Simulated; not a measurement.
# ¹⁷O MAS NMR of BaScO₂F at two fields

BaScO₂F in the tetragonal space group P4/mmm. The field gradients at the nuclei come from a PBEsol calculation by the program. ¹⁷O has spin 5/2. Drawn is its central transition under fast spinning, to second order in the quadrupolar coupling, with 0.25 ppm of broadening; dotted lines mark the isotropic shift.

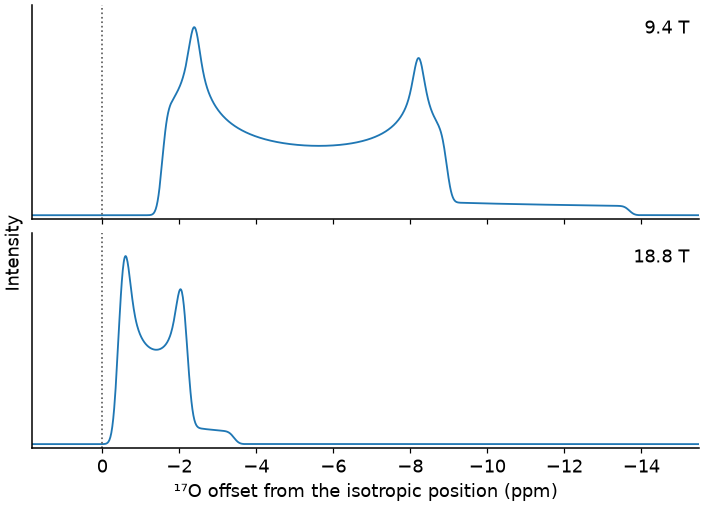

| site | neighbours | atoms in the computed cell | C_Q (MHz) | η |
| --- | --- | --- | --- | --- |
| O | two Sc and four Ba at 2.10 to 2.98 Å | 2 | 1.64 | 0.11 |

One site gives one such line: its steps and horns come from crystallites in all orientations, not from several sites. The second-order effect pulls the line to the right of its isotropic position, the centre of gravity of O by 5.5 ppm at 9.4 T and by 1.4 ppm at 18.8 T. In ppm it falls with the square of the field, so the width shrinks by the same factor, 4.0. Whether BaScO₂F takes this structure at room conditions isn't tested here.

The run (SCF and fields at the nuclei, PBEsol, BaScO2F, 5 atoms, k-mesh 5×5×5, cutoff 420 eV) took 1.6 s on 4 threads of Arm Neoverse V1, shared host.
